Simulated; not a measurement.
**Angle-resolved view of monolayer NbSeS**

Aim: the bands that angle-resolved photoemission would see on monolayer NbSeS, and the vacuum level.

Main program and level: unnamed code; DFT, LDA, plane-wave PAW, default files, scalar-relativistic.

## Step 1: Starting point

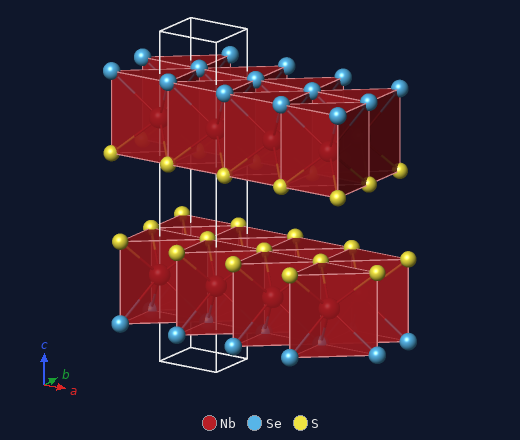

The starting structure, seen slightly off an axis (niobium red, selenium blue, sulfur yellow). 3×1×1 cells are drawn. Some periodic images of atoms are drawn too.

## Step 2: The crystal that the slab is cut from

The crystal itself, as given and without relaxation, is the reference for what the surface changes.

File input.yaml:

```yaml
crystal:
  lattice:
    - [3.4361570108, 0.0, 0.0]
    - [-1.7180785054, 2.9757992628, 0.0]
    - [0.0, 0.0, 12.94862171]
  atoms:
    - { symbol: Nb, position: [0.0, 0.0, 0.73809253] }
    - { symbol: Nb, position: [0.0, 0.0, 0.26190747] }
    - { symbol: Se, position: [0.6666666667, 0.3333333333, 0.12907802] }
    - { symbol: Se, position: [0.3333333333, 0.6666666667, 0.87092198] }
    - { symbol: S, position: [0.3333333333, 0.6666666667, 0.62156845] }
    - { symbol: S, position: [0.6666666667, 0.3333333333, 0.37843155] }
kpoints:
  mp_grid: { grid: [12, 12, 4] }
scf:
  occupations: { method: fermi_dirac, width: 0.05 }
  n_extra_bands: 12
hamiltonian:
  xc: lda
  pseudopotentials: { kind: paw }
output:
  forces: true
  stress: true
  efg: { contact_densities: true }
  dos:
    projected: true
    de: 0.05
    e_range: [-30, 12]
    nscf_kmesh: { grid: [18, 18, 6] }
```

Run with:

```console
$ dft run input.yaml --threads 2 --pin off --max-ram 4096MiB --backend cpu --events-out ev --progress --plain --runs-dir out
```

Numbers of over 12 decimals in the logs are rounded to 6 here.

The log of the run:

```text
scf.n_extra_bands = 12 over 35 filled bands (N_el = 70.0): the run solves 47 bands
Nb: output.efg is read without spin–orbit coupling, which moves field gradients at and beside such atoms by some per cent and up to a factor of two; PAW files take it under magnetization.noncollinear and magnetization.spin_orbit
Engine: dft, x86_64-unknown-linux-gnu
Pseudopotentials: kind: paw
Pseudopotential: Nb, paw, valence charge 13, recommended cutoff 420 eV (normal), Nb.paw
Pseudopotential: Se, paw, valence charge 16, recommended cutoff 420 eV (normal), Se.paw
Pseudopotential: S, paw, valence charge 6, recommended cutoff 420 eV (normal), S.paw
Functional definition: SPW92
  exchange = slater_x
  correlation = pw_c
Crystal: 6 atoms, lattice volume = 132.404 Å³
Basis set: ecut = 420 eV, 2575 PW (Γ)
Bands: 47, of which v1, the nominal top of the filled ones, is band 35 counted from 1 (34 counted from 0)
Symmetry: 12 space group operations
Space group: P-3m1 (ITA 164), of the structure as read, at distance tolerance 5.1e-5 Å
k-points: 69 of 576
Non-local potential: Nb, projectors of the file, l = 0: 3, l = 1: 2, l = 2: 2, l = 3: 1
Non-local potential: Se, projectors of the file, l = 0: 2, l = 1: 2, l = 2: 3, l = 3: 1
Non-local potential: S, projectors of the file, l = 0: 2, l = 1: 2, l = 2: 2
PAW form: soft (Blöchl's): semilocal exchange-correlation on the pseudo side does not see the compensation charge
PAW frozen core: Nb, regenerated for the run's functional, and the local potential with it (the file was generated under x = pbe(κ = 0.804, μ = 0.219515), c = pbe(β = 0.066725))
PAW frozen core: Se, regenerated for the run's functional, and the local potential with it (the file was generated under x = pbe(κ = 0.804, μ = 0.219515), c = pbe(β = 0.066725))
PAW frozen core: S, regenerated for the run's functional, and the local potential with it (the file was generated under x = pbe(κ = 0.804, μ = 0.219515), c = pbe(β = 0.066725))
PAW one-centre angular grid: Nb, 590 points (default); XC on 64 Gauss nodes
PAW one-centre angular grid: Se, 590 points (default); XC on 64 Gauss nodes
PAW one-centre angular grid: S, 110 points (default); XC on 64 Gauss nodes
Initial density: superposition of atomic densities (neutral atoms: chi_scale 0, normalization atom), corrected by the library's trained network
Initial wavefunctions: pseudopotential atomic-orbital guess
Functional: x = slater, c = lda
SCF iter   1: F=—  HF=-21396.666662 eV  |F-HF|=—  |Δ(HF+E_count)|=         —  Δρ=9.64e-3  dr2=8.29e-1  ethr=1.77e-3  ⟨swp⟩=5.9  Hψ=13316  notcnv=0  defer=89
preconditioner: auto → LDOS  [metal: Δε(μ)=0.004 eV  Ē_g=8.813 eV  σ=0.050 eV  W_gap=0.02  n_scr=40 (ndim 8)  ℏωp=18.8 eV  f_vac=0.053  D(μ)=6.23/eV (n_scr^D=66)  β→1.0]
SCF iter   2: F=—  HF=-21396.623393 eV  |F-HF|=—  |Δ(HF+E_count)|=   4.33e-2  Δρ=5.36e-3  dr2=1.25e-1  ethr=1.18e-3  ⟨swp⟩=2.0  Hψ=4372  notcnv=0  defer=190
SCF iter   3: F=—  HF=-21396.606359 eV  |F-HF|=—  |Δ(HF+E_count)|=   1.70e-2  Δρ=2.30e-3  dr2=3.66e-2  ethr=1.79e-4  ⟨swp⟩=2.0  Hψ=4583  notcnv=0  defer=190
SCF iter   4: F=—  HF=-21396.602338 eV  |F-HF|=—  |Δ(HF+E_count)|=   4.02e-3  Δρ=8.18e-4  dr2=4.66e-3  ethr=5.23e-5  ⟨swp⟩=2.0  Hψ=4186  notcnv=0  defer=190
SCF iter   5: F=—  HF=-21396.601981 eV  |F-HF|=—  |Δ(HF+E_count)|=   3.57e-4  Δρ=2.59e-4  dr2=2.60e-4  ethr=6.66e-6  ⟨swp⟩=1.0  Hψ=3053  notcnv=0  defer=190
SCF iter   6: F=—  HF=-21396.601950 eV  |F-HF|=—  |Δ(HF+E_count)|=   3.10e-5  Δρ=7.01e-5  dr2=1.09e-5  ethr=3.71e-7  ⟨swp⟩=2.1  Hψ=3958  notcnv=0  defer=190
SCF iter   7: F=—  HF=-21396.601948 eV  |F-HF|=—  |Δ(HF+E_count)|=   1.32e-6  Δρ=1.98e-5  dr2=5.58e-7  ethr=1.56e-8  ⟨swp⟩=2.5  Hψ=4933  notcnv=0  defer=190
SCF iter   8: F=-21396.601948 eV  HF=-21396.601948 eV  |F-HF|=2.06e-8  |Δ(HF+E_count)|=   4.69e-8  Δρ=7.63e-6  dr2=7.11e-8  ethr=1.43e-10  ⟨swp⟩=11.8  Hψ=14894  notcnv=0
SCF 1 converged in 8 iterations: F = -21396.601948 eV  dr2 = 7.11e-8
  greatest PAW one-centre occupation: 1.000 electrons in one spin orbital (limit 2), on the Se atom at site 3 (counted from 0), in its partial waves of l = 2
NSCF: frozen V_eff on 202 k-points
SCF converged after 8 iterations
Free energy (F): -21396.601948 eV
Harris-Foulkes:  -21396.601948 eV  (|F-HF|=2.06e-8)
Internal energy: -21396.553083 eV  (E = F + TS)
E sigma→0 (E₀):  -21396.577515 eV
Entropy (-TS):   -0.048866 eV (-8.144 meV/atom)
Fermi energy:    8.790923 eV
--- Per-component energies (eV) ---
  E_band       = -1084.199355
  E_kinetic    = 1236.675240
  E_local      = -9399.563523  (includes V_loc(G=0)·N_el)
  E_nonlocal   = -872.733352
  E_hartree    = 4275.859025
  E_xc         = -746.988224
  E_vxc        = -795.660861  (∫ρ·V_xc dr)
  E_paw        = -10720.885216  (= ΣΔE_a)
  E_vpaw       = 195.378114  (= ΣTr[D̂ρ^β])
  E_aug_tail   = -0.001183  (compensation charges beyond the density's cutoff)
  E_ewald      = -5174.508357
  E_core_change = 5.592508  (= ΣΔE_core)
  E_smearing   = -0.048866  (= −TS)
  E_closure    = -0.000000  (closes the sum)
  Σ components = -21396.601948   (vs F -21396.601948, Δ=0.00e0)
--- Forces (eV/Å), atoms counted from 1 ---
  atom   1  Nb    -0.00000000    -0.00000000    -0.14862421
  atom   2  Nb     0.00000000     0.00000000     0.14862421
  atom   3  Se     0.00000000     0.00000000     0.48072294
  atom   4  Se    -0.00000000    -0.00000000    -0.48072294
  atom   5  S      0.00000000    -0.00000000     0.57595532
  atom   6  S     -0.00000000     0.00000000    -0.57595532
  max |Σ_I F_I| component: 2.22e-16 eV/Å
--- Stress (GPa, compression-positive) ---
       -7.423289       0.000000      -0.000000
        0.000000      -7.423289       0.000000
       -0.000000       0.000000      -6.202784
  P = ⅓ Tr σ = -7.0165 GPa (-70.165 kbar)
--- PAW observables at the nuclei: V_zz in 10²¹ V/m², potentials from the cell's mean, atoms counted from 1 ---
  atom   1  Nb V_zz =    -6.914881   η = 0.0000   by run symmetry: allowed
            electrostatic potential = -6134.442644 V   contact ρ = 538567.817356 e/Å³
  atom   2  Nb V_zz =    -6.914881   η = 0.0000   by run symmetry: allowed
            electrostatic potential = -6134.442644 V   contact ρ = 538567.817356 e/Å³
  atom   3  Se V_zz =    -9.034810   η = 0.0000   by run symmetry: allowed
            electrostatic potential = -4711.411124 V   contact ρ = 261631.477495 e/Å³
  atom   4  Se V_zz =    -9.034810   η = 0.0000   by run symmetry: allowed
            electrostatic potential = -4711.411124 V   contact ρ = 261631.477495 e/Å³
  atom   5  S  V_zz =    -2.513907   η = 0.0000   by run symmetry: allowed
            electrostatic potential = -1635.446542 V   contact ρ = 19606.525141 e/Å³
  atom   6  S  V_zz =    -2.513907   η = 0.0000   by run symmetry: allowed
            electrostatic potential = -1635.446542 V   contact ρ = 19606.525141 e/Å³
--- Band table (eV; the first three rows and the last of 69) ---
  k-point 0: bands = [... 31 lower, 7.8484, 7.8484, 8.4944, 9.2751, 10.1275, 11.5836, 11.5836, 11.7208, ... 8 higher]
  k-point 1: bands = [... 31 lower, 7.8482, 7.8482, 8.1224, 9.5036, 10.0896, 11.5962, 11.5962, 11.6893, ... 8 higher]
  k-point 2: bands = [... 31 lower, 7.8314, 7.8480, 7.8480, 9.6866, 10.0301, 11.6214, 11.6214, 11.6502, ... 8 higher]
  k-point 68: bands = [... 31 lower, 6.3468, 7.1789, 7.1789, 9.2648, 9.2648, 10.6466, 10.6485, 12.0494, ... 8 higher]
```

Elapsed: 20 s, on 2 threads of Intel Xeon 6975P-C (Granite Rapids), shared host; peak memory 0.86 GiB; 39 s of CPU time.

Numbers from this step:

```
free energy                                    : -21396.6019 eV
energy at zero smearing                        : -21396.5775 eV
smearing term TS                               : 0.04887 eV
Fermi energy                                   : 8.791 eV
symmetry operations                            : 12
pressure                                       : -7.016 GPa
zero of energy                                 : Fermi level
share of occupied states in no projected shell : 0.0097 of the occupied states in the window
DOS at the Fermi level                         : 6.219 states/eV/cell
```

This run's widths, added to any smearing of the DOS itself: Gaussian 0.15 eV, Lorentzian 0.05 eV. Intensity against binding energy, zero at the Fermi level; values in % of the maximum within 13 eV:

```csv
binding energy (eV),40.8 eV,1486.7 eV,8047.8 eV,9251.7 eV
0,55.3,20.9,3.94,3.42
2,17.6,13.8,4.68,4.22
4,31.0,22.9,8.11,7.40
6,0.269,0.198,0.0793,0.0740
8,0.0830,0.0816,0.0509,0.0495
10,0.0977,0.158,0.140,0.139
12,50.9,99.6,94.5,94.1
14,0.116,0.297,0.317,0.319
```

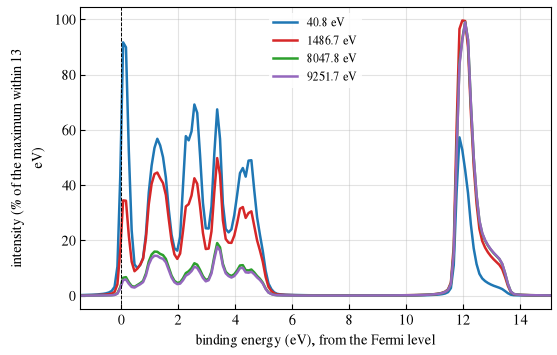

Intensity against binding energy.

Recipe: projected DOS times atomic cross section and asymmetry factor (unpolarised light, 60° from the beam), occupied states only, Fermi edge at 20 K, a Lorentzian width of 0.05 eV growing by 0 eV per eV of binding energy, and a resolution of 0.15 eV. Curves are cut 10 eV under the photon energy, above any shell that the free atom's threshold puts out of reach, or at the lower edge of the window: 15.1 eV at 40.8 eV, 15.1 eV at 1486.7 eV, 15.1 eV at 8047.8 eV and 15.1 eV at 9251.7 eV. Matrix elements of the solid and inelastic losses aren't modelled, nor non-dipole terms, which matter above 3 keV.

How the area divides among the shells (%):

```csv
shell,40.8 eV,1486.7 eV,8047.8 eV,9251.7 eV
Nb 5s,0.3,1.1,3.0,3.2
Nb 4d,71.9,24.9,5.4,4.5
Se 4s,2.3,19.1,46.0,48.5
Se 4p,10.2,27.9,23.0,21.7
S 3s,6.3,16.7,20.0,19.8
S 3p,9.0,10.2,2.5,2.2
```

At the Fermi level the DOS is 6.22 states/eV a cell, and on the broadened curves Nb 4d holds 71 % of the total there.

(Part 1 of 4 ends here.)

[Logs are printed without paths, hosts, clocks, repeated set-up lines and the standing remarks that a program may print on its own settings, such as how far it seeks lower states.]

[Hosts, paths, dates, database ids (printed as entryN), source tags and the programs' standing remarks are cut or masked in the printed files.]

[Maps of the electrostatic potential energy from the program leave out the sawtooth potential of an applied field or a dipole correction, so their vacuum need not be flat; work functions include it.]
